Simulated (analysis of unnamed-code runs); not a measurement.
# Gap states of Zr_Sr in a monolayer of SrBi₂O₄

Zr on a Sr site (Zr_Sr) in a single layer of SrBi₂O₄, cut from the C2/m crystal, in a cell of 84 atoms before the defect (PBE). Dots mark filled levels, two electrons each.

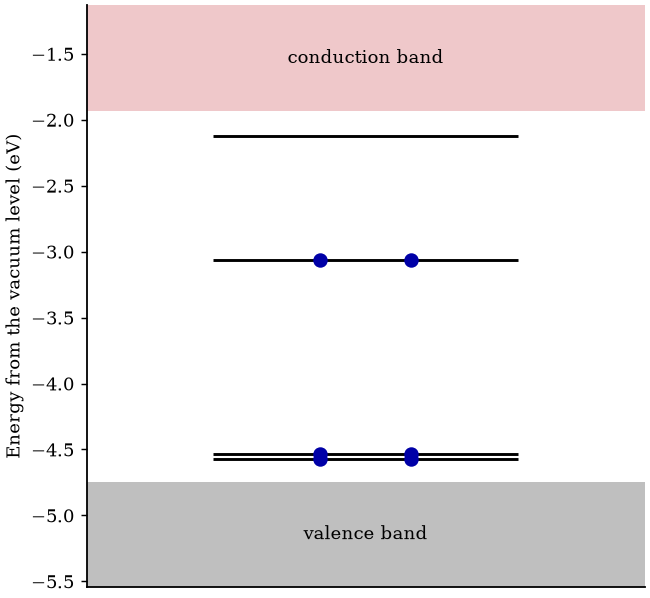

The host's gap runs from 4.74 to 1.93 eV below the vacuum, so it is 2.81 eV wide. Gaps by PBE fall short of measured ones as a rule, and spin–orbit coupling, left out here, shifts the band edges too. More than 0.15 eV from its edges the defect has three filled levels, 0.17 eV, 0.21 eV and 1.68 eV above the valence edge, and one empty one, 2.62 eV above the valence edge. The neutral defect costs 0.02 eV if Sr and Zr are exchanged with the pure elements, which is one end of the range of conditions. The layer was cut from the bulk crystal; whether it can stand alone isn't tested. These are one-particle levels of the neutral defect at the zone centre; they show where charge could go, not at which Fermi level the charge changes.

Unless a measurement is named, the values are calculated.

Measured cost of this study's runs, whether or not they are used above (PBE, cutoff 420 eV), all on 4 threads of Arm Neoverse V1, shared host:

| run | formula | atoms | k-mesh | wall time |
| --- | --- | --- | --- | --- |
| cell relaxation | SrBi2O4 | 14 | 6×8×1 | 9 min |
| SCF | SrBi2O4 | 84 | 1×1×1 | 38 s |
| relaxation of atoms | SrBi2O4 | 84 | 1×1×1 | 2.6 min |
| SCF and bands | SrBi2O4 | 14 | 2×3×1 | 60 s |
| relaxation of atoms | Sr11ZrBi24O48 | 84 | 1×1×1 | 24 min |
| SCF | Sr11ZrBi24O48 | 84 | 1×1×1 | 2.6 min |
